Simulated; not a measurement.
# Si2AsH7: geometry relaxation

System: Si2AsH7.
Method: RKS PBE0-D4/def2-SVP.

The input holds or restrains some coordinates. Forces given for the steps count only the free coordinates. Figures and captions count atoms from 1; the log counts them from 0 in places.

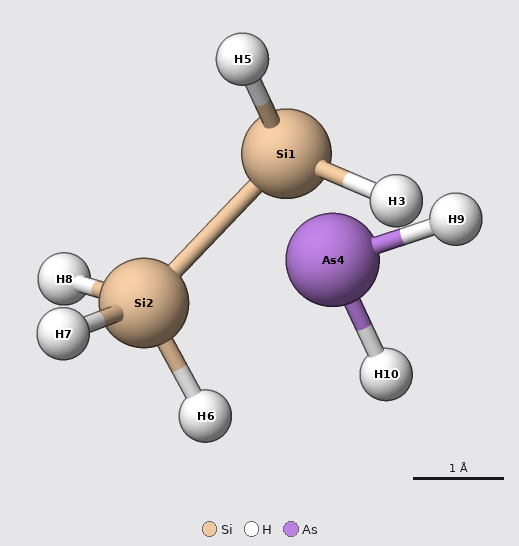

Figure 1. The input geometry (ball-and-stick view, seen at a tilt; atoms are numbered from 1 in the order of the input). Bond lengths as drawn: As–H 1.50 to 1.51 Å, H–Si 1.47 to 1.60 Å and Si–Si 2.31 Å.

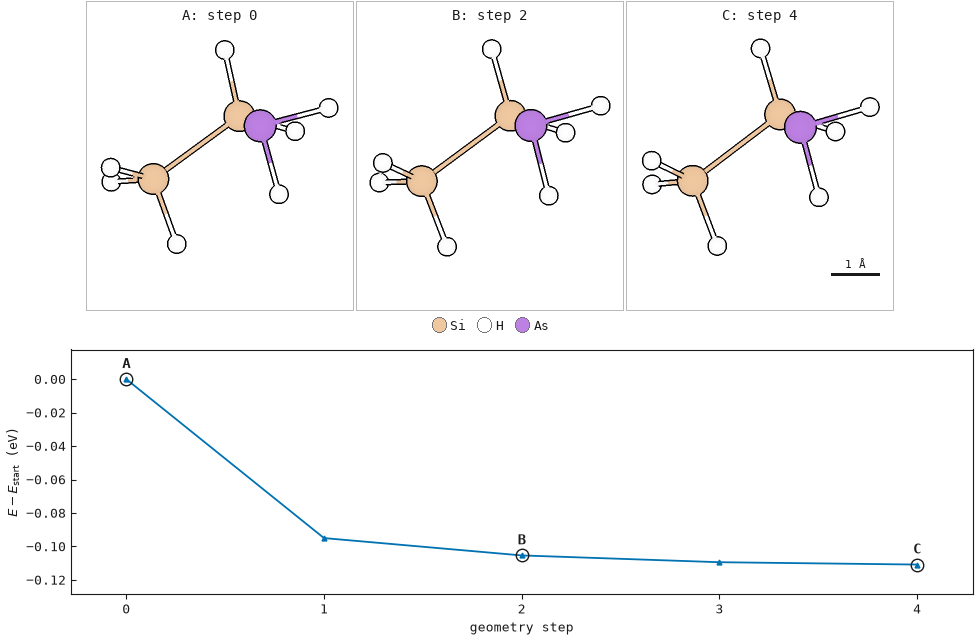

Figure 2. Frames of the restrained relaxation (ball-and-stick view, seen at a tilt) above the curves, on which the letters mark them (the first geometry is step 0 here and step 1 in the log).

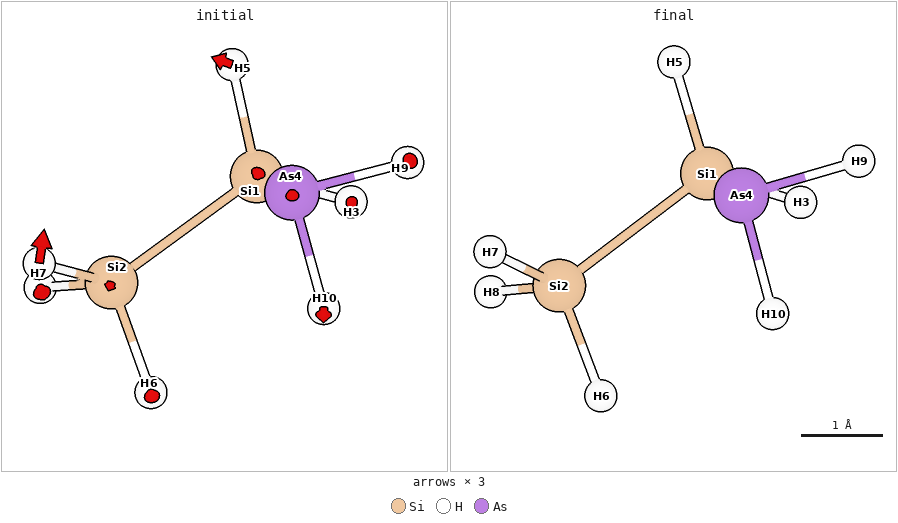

Figure 3. Before (left) and after (right) the restrained relaxation, at one scale (ball-and-stick view, seen at a tilt). The red arrows give the displacements, magnified 3 times. The largest move after the best rigid fit is that of H7, 0.15 Å. By element the largest moves are H 0.15 Å, Si 0.06 Å, As 0.05 Å. Distances before and after: Si1–Si2 2.312 → 2.365 Å, As4–H10 1.500 → 1.528 Å, Si2–H6 1.474 → 1.497 Å, As4–H9 1.510 → 1.532 Å. Among the angles that change: Si1–Si2–H7 124.7° → 116.1°, H3–Si1–H5 98.0° → 103.2°, H6–Si2–H7 104.2° → 108.3°. Over 4 geometry steps the energy falls by 0.111 eV. Largest force component: 0.56 eV/Å at the start, 0.025 eV/Å at the end. (Atoms are counted from 1 in the order of the input.)

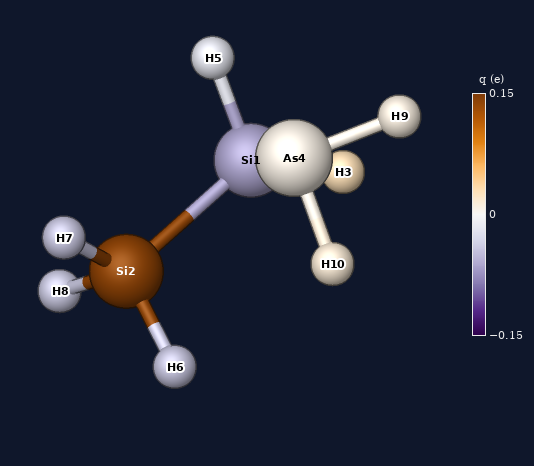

Figure 4. Mulliken charges, as the colour of each atom (ball-and-stick view, seen at a tilt; atoms are numbered from 1 in the order of the input). By element: Si −0.06 to +0.14, H −0.04 to +0.03 and As +0.01 e.

The input and output of the run follow.

### Input file
```yaml
crystal:
  periodic: [false, false, false]
  atoms:
    - {symbol: Si, position_ang: [-0.796800, -0.217100, 1.257400]}
    - {symbol: Si, position_ang: [1.139700, -1.130600, 0.384000]}
    - {symbol: H, position_ang: [-1.636200, 0.415700, 0.046800]}
    - {symbol: As, position_ang: [-0.458700, 1.516600, -0.939700]}
    - {symbol: H, position_ang: [-0.424500, 1.061800, 1.943800]}
    - {symbol: H, position_ang: [0.766600, -1.930600, -0.796500]}
    - {symbol: H, position_ang: [2.309000, -0.351800, -0.061900]}
    - {symbol: H, position_ang: [1.678700, -2.080300, 1.367000]}
    - {symbol: H, position_ang: [-1.797400, 2.175400, -1.168900]}
    - {symbol: H, position_ang: [-0.780300, 0.540900, -2.032000]}
basis:
  gaussian: {orbitals: def2-SVP}
hamiltonian: {xc: pbe0, dispersion: d4}
relax: {f_tol: 0.04, max_steps: 150, escape_saddle: false, constraints: [{distance: [0, 2]}, {distance: [0, 3]}, {distance: [2, 3]}]}
```

Run as:
```bash
dft run in.yaml --threads 4 --pin off --events-out ev --progress --plain --max-ram 9574MiB
```

### Output
```
Functional definition: PBE0
  name "PBE0"
  cite "Adamo & Barone, J. Chem. Phys. 110, 6158 (1999) doi:10.1063/1.478522"
  cite "Perdew, Burke & Ernzerhof, Phys. Rev. Lett. 77, 3865 (1996) doi:10.1103/PhysRevLett.77.3865"
  parent pbe
  parameter a = 0.25
  parameter kappa = 0.804
  parameter beta = 0.06672455060314922
  exchange = (1 - a)*pbe_x(kappa = kappa, mu = beta*pi^2/3) + a*exact_x
  correlation = pbe_c(beta = beta)
1070 factors; integrals over basis functions are off by at most 3.4e-4 eV
mean field evaluation 1: about -76681.2227 eV, gradient 1.2e1 eV
mean field evaluation 2: about -76681.5365 eV, gradient 8.4e0 eV
mean field evaluation 4: about -76681.6614 eV, gradient 1.0e0 eV
mean field evaluation 8: about -76681.6713 eV, gradient 1.1e-2 eV
mean field -76681.67127494 eV, -2817.9994426504 hartree, gradient 3.8e-5 eV, S^2 0.000000; 0 other end points of the search recorded, 0 dependent functions left out
the calculation of the forces begins
reference -76681.67130171 eV, -2817.9994436343 hartree; 34, 34 occupied and 69, 69 virtual orbitals, 1070 factors
relax step   1: F+E_penalty+E_count = -76681.89060033 eV  Δ(F+E_penalty+E_count) = +0.000e0 eV  max|allowed force component| = 5.588e-1 eV/Å  Δτ_max = 0.0000 Å  (23 SCF iters, accepted)
  distance Si 0 - H 2 held at 1.603303 Å   reaction = +2.4294e-1 eV/Å
  distance Si 0 - As 3 held at 2.819091 Å   reaction = +4.9356e-1 eV/Å
  distance H 2 - As 3 held at 1.889886 Å   reaction = -3.4828e-1 eV/Å
these checks for a lower state are left out or cut short: starts, cluster_reference, orbital_swaps, neighbouring_geometries, increment
1070 factors; integrals over basis functions are off by at most 4.4e-4 eV
mean field evaluation 16: about -76681.6921 eV, gradient 5.7e0 eV
mean field -76681.76369528 eV, -2818.0028390353 hartree, gradient 1.3e-5 eV, S^2 0.000000; 0 other end points of the search recorded, 0 dependent functions left out
the calculation of the forces begins
reference -76681.76372212 eV, -2818.0028400218 hartree; 34, 34 occupied and 69, 69 virtual orbitals, 1070 factors
relax step   2: F+E_penalty+E_count = -76681.98560259 eV  Δ(F+E_penalty+E_count) = -9.500e-2 eV  max|allowed force component| = 1.514e-1 eV/Å  Δτ_max = 0.1707 Å  (27 SCF iters, accepted)
  distance Si 0 - H 2 held at 1.603303 Å   reaction = +3.0826e-1 eV/Å
  distance Si 0 - As 3 held at 2.819091 Å   reaction = +5.4626e-1 eV/Å
  distance H 2 - As 3 held at 1.889886 Å   reaction = -3.1501e-1 eV/Å
these checks for a lower state are left out or cut short: starts, cluster_reference, orbital_swaps, neighbouring_geometries, increment
1070 factors; integrals over basis functions are off by at most 4.4e-4 eV
mean field -76681.77710373 eV, -2818.0033317866 hartree, gradient 3.7e-5 eV, S^2 0.000000; 0 other end points of the search recorded, 0 dependent functions left out
the calculation of the forces begins
reference -76681.77713077 eV, -2818.0033327803 hartree; 34, 34 occupied and 69, 69 virtual orbitals, 1070 factors
relax step   3: F+E_penalty+E_count = -76681.99597423 eV  Δ(F+E_penalty+E_count) = -1.037e-2 eV  max|allowed force component| = 1.156e-1 eV/Å  Δτ_max = 0.0881 Å  (24 SCF iters, accepted)
  distance Si 0 - H 2 held at 1.603303 Å   reaction = +2.4865e-1 eV/Å
  distance Si 0 - As 3 held at 2.819091 Å   reaction = +4.4512e-1 eV/Å
  distance H 2 - As 3 held at 1.889886 Å   reaction = -2.8369e-1 eV/Å
these checks for a lower state are left out or cut short: starts, cluster_reference, orbital_swaps, neighbouring_geometries, increment
1070 factors; integrals over basis functions are off by at most 4.5e-4 eV
mean field evaluation 32: about -76681.7795 eV, gradient 3.8e-5 eV
mean field -76681.77952575 eV, -2818.0034207944 hartree, gradient 3.8e-5 eV, S^2 0.000000; 0 other end points of the search recorded, 0 dependent functions left out
the calculation of the forces begins
reference -76681.77955264 eV, -2818.0034217825 hartree; 34, 34 occupied and 69, 69 virtual orbitals, 1070 factors
relax step   4: F+E_penalty+E_count = -76682.00003642 eV  Δ(F+E_penalty+E_count) = -4.062e-3 eV  max|allowed force component| = 3.481e-2 eV/Å  Δτ_max = 0.1561 Å  (25 SCF iters, accepted)
  distance Si 0 - H 2 held at 1.603303 Å   reaction = +2.7625e-1 eV/Å
  distance Si 0 - As 3 held at 2.819091 Å   reaction = +4.7921e-1 eV/Å
  distance H 2 - As 3 held at 1.889886 Å   reaction = -2.9003e-1 eV/Å
these checks for a lower state are left out or cut short: starts, cluster_reference, orbital_swaps, neighbouring_geometries, increment
1070 factors; integrals over basis functions are off by at most 4.4e-4 eV
mean field -76681.78131442 eV, -2818.0034865268 hartree, gradient 3.2e-5 eV, S^2 0.000000; 0 other end points of the search recorded, 0 dependent functions left out
the calculation of the forces begins
reference -76681.78134140 eV, -2818.0034875181 hartree; 34, 34 occupied and 69, 69 virtual orbitals, 1070 factors
relax step   5: F+E_penalty+E_count = -76682.00143653 eV  Δ(F+E_penalty+E_count) = -1.400e-3 eV  max|allowed force component| = 2.515e-2 eV/Å  Δτ_max = 0.0646 Å  (24 SCF iters, accepted)
  distance Si 0 - H 2 held at 1.603303 Å   reaction = +2.6809e-1 eV/Å
  distance Si 0 - As 3 held at 2.819091 Å   reaction = +4.7754e-1 eV/Å
  distance H 2 - As 3 held at 1.889886 Å   reaction = -2.8465e-1 eV/Å
1070 factors; integrals over basis functions are off by at most 4.4e-4 eV
mean field -76681.78131442 eV, -2818.0034865268 hartree, gradient 3.2e-5 eV, S^2 0.000000; 1 other end points of the search recorded, 0 dependent functions left out
the calculation of the forces begins
reference -76681.78134140 eV, -2818.0034875181 hartree; 34, 34 occupied and 69, 69 virtual orbitals, 1070 factors
Total energy: -76682.00146351 eV, -2818.0115768565 hartree
Atom 0 at    -0.800928    -0.156162     1.244357 Å, force    -0.085576     0.380534    -0.579266 eV/Å
Atom 1 at     1.150028    -1.171247     0.373564 Å, force     0.004142     0.021097    -0.025150 eV/Å
Atom 2 at    -1.631381     0.440763     0.009607 Å, force    -0.046845    -0.261526     0.367088 eV/Å
Atom 3 at    -0.449471     1.521506    -0.993763 Å, force     0.114904    -0.133124     0.228570 eV/Å
Atom 4 at    -0.335489     1.081881     1.976501 Å, force     0.001411    -0.000316     0.000805 eV/Å
Atom 5 at     0.773814    -1.919528    -0.867614 Å, force    -0.003089    -0.005233    -0.003423 eV/Å
Atom 6 at     2.280277    -0.246337     0.039924 Å, force    -0.002303     0.002248     0.001663 eV/Å
Atom 7 at     1.642894    -2.164296     1.377808 Å, force     0.001769    -0.006628     0.019051 eV/Å
Atom 8 at    -1.841324     2.148688    -1.116725 Å, force     0.016680    -0.007868     0.001065 eV/Å
Atom 9 at    -0.788321     0.464733    -2.043659 Å, force    -0.001093     0.010816    -0.010404 eV/Å
Dipole moment:    -0.089562     0.138091    -0.157401 e Å
```

### Trajectory as extended XYZ (Å, eV, eV/Å), 5 frames, from step=1 to step=5
```
10
Properties=species:S:1:pos:R:3:forces:R:3 step=1 energy=-76681.89060
Si   -0.7968   -0.2171    1.2574   -0.5853   0.6113  -0.4093
Si    1.1397   -1.1306    0.3840    0.2845  -0.2141  -0.2336
H    -1.6362    0.4157    0.0468   -0.0591  -0.2398   0.0641
As   -0.4587    1.5166   -0.9397    0.5560   0.0853   0.4821
H    -0.4245    1.0618    1.9438    0.1656   0.1231   0.2348
H     0.7666   -1.9306   -0.7965   -0.2617  -0.2727  -0.3617
H     2.3090   -0.3518   -0.0619    0.2354   0.5588  -0.0515
H     1.6787   -2.0803    1.3670    0.0943  -0.3577   0.4676
H    -1.7974    2.1754   -1.1689   -0.4121   0.1573   0.1604
H    -0.7803    0.5409   -2.0320   -0.0176  -0.4515  -0.3531
10
Properties=species:S:1:pos:R:3:forces:R:3 step=2 energy=-76681.98560
Si   -0.8108   -0.1665    1.2469   -0.1030   0.4151  -0.6618
Si    1.1296   -1.1560    0.3543    0.0768   0.1091   0.0541
H    -1.6069    0.4135   -0.0182   -0.0975  -0.2600   0.4574
As   -0.4081    1.5108   -0.9829    0.0267   0.0092   0.4026
H    -0.3657    1.0636    2.0087   -0.0127  -0.0048  -0.0535
H     0.7066   -1.9577   -0.8337    0.0350  -0.0176  -0.0672
H     2.2245   -0.2041   -0.0494   -0.0578  -0.1465   0.0224
H     1.6506   -2.0973    1.3882    0.1071  -0.0560   0.0221
H    -1.8145    2.1282   -1.0607    0.1295  -0.0492  -0.1502
H    -0.7052    0.4655   -2.0532   -0.1040   0.0007  -0.0258
10
Properties=species:S:1:pos:R:3:forces:R:3 step=3 energy=-76681.99597
Si   -0.8041   -0.1721    1.2197   -0.0816   0.4082  -0.4861
Si    1.1620   -1.1934    0.3860   -0.0095   0.1151  -0.1156
H    -1.6289    0.4291   -0.0168   -0.0485  -0.2632   0.3633
As   -0.4586    1.5600   -0.9775    0.1313  -0.1504   0.1887
H    -0.3631    1.0634    1.9733   -0.0093  -0.0270  -0.0033
H     0.7539   -1.9923   -0.8129    0.0370  -0.0138  -0.0155
H     2.2661   -0.2590   -0.0180   -0.0340  -0.0510   0.0181
H     1.7007   -2.1405    1.4115   -0.0378   0.0209   0.0303
H    -1.8533    2.1848   -1.1137    0.0456  -0.0614   0.0383
H    -0.7745    0.5199   -2.0516    0.0068   0.0226  -0.0181
10
Properties=species:S:1:pos:R:3:forces:R:3 step=4 energy=-76682.00004
Si   -0.7921   -0.1463    1.2537   -0.0836   0.3792  -0.5985
Si    1.1544   -1.1630    0.3714   -0.0348   0.0346   0.0023
H    -1.6317    0.4486    0.0242   -0.0411  -0.2820   0.3659
As   -0.4495    1.5023   -1.0073    0.1039  -0.1178   0.2235
H    -0.3309    1.0933    1.9857    0.0141   0.0048  -0.0099
H     0.7719   -1.8619   -0.8968    0.0116  -0.0319   0.0172
H     2.3037   -0.2503    0.0728   -0.0065   0.0113   0.0083
H     1.6146   -2.1857    1.3617    0.0160  -0.0218  -0.0145
H    -1.8413    2.1315   -1.1242    0.0251  -0.0036  -0.0096
H    -0.7990    0.4315   -2.0412   -0.0047   0.0272   0.0153
10
Properties=species:S:1:pos:R:3:forces:R:3 step=5 energy=-76682.00144
Si   -0.8009   -0.1562    1.2444   -0.0856   0.3805  -0.5793
Si    1.1500   -1.1712    0.3736    0.0041   0.0211  -0.0251
H    -1.6314    0.4408    0.0096   -0.0468  -0.2615   0.3671
As   -0.4495    1.5215   -0.9938    0.1149  -0.1331   0.2286
H    -0.3355    1.0819    1.9765    0.0014  -0.0003   0.0008
H     0.7738   -1.9195   -0.8676   -0.0031  -0.0052  -0.0034
H     2.2803   -0.2463    0.0399   -0.0023   0.0022   0.0017
H     1.6429   -2.1643    1.3778    0.0018  -0.0066   0.0191
H    -1.8413    2.1487   -1.1167    0.0167  -0.0079   0.0011
H    -0.7883    0.4647   -2.0437   -0.0011   0.0108  -0.0104
```

### Summary

| quantity | value |
| --- | --- |
| outcome | converged under the restraints of the input |
| total energy | −76682.0015 eV |
| mean-field energy | −76681.7813 eV |
| dispersion energy | −0.2201 eV |
| SCF solution under orbital rotations | stable |
| largest force (length of the vector) at the end, held atoms and coordinates included | 0.698 eV/Å |
| dipole moment | 1.09 D |
| hardware | 4 threads of Arm Neoverse V2, 23 GiB of memory available, shared host |
| wall time | 7 s (CPU time 24 s) |
| peak memory | 0.23 GiB |
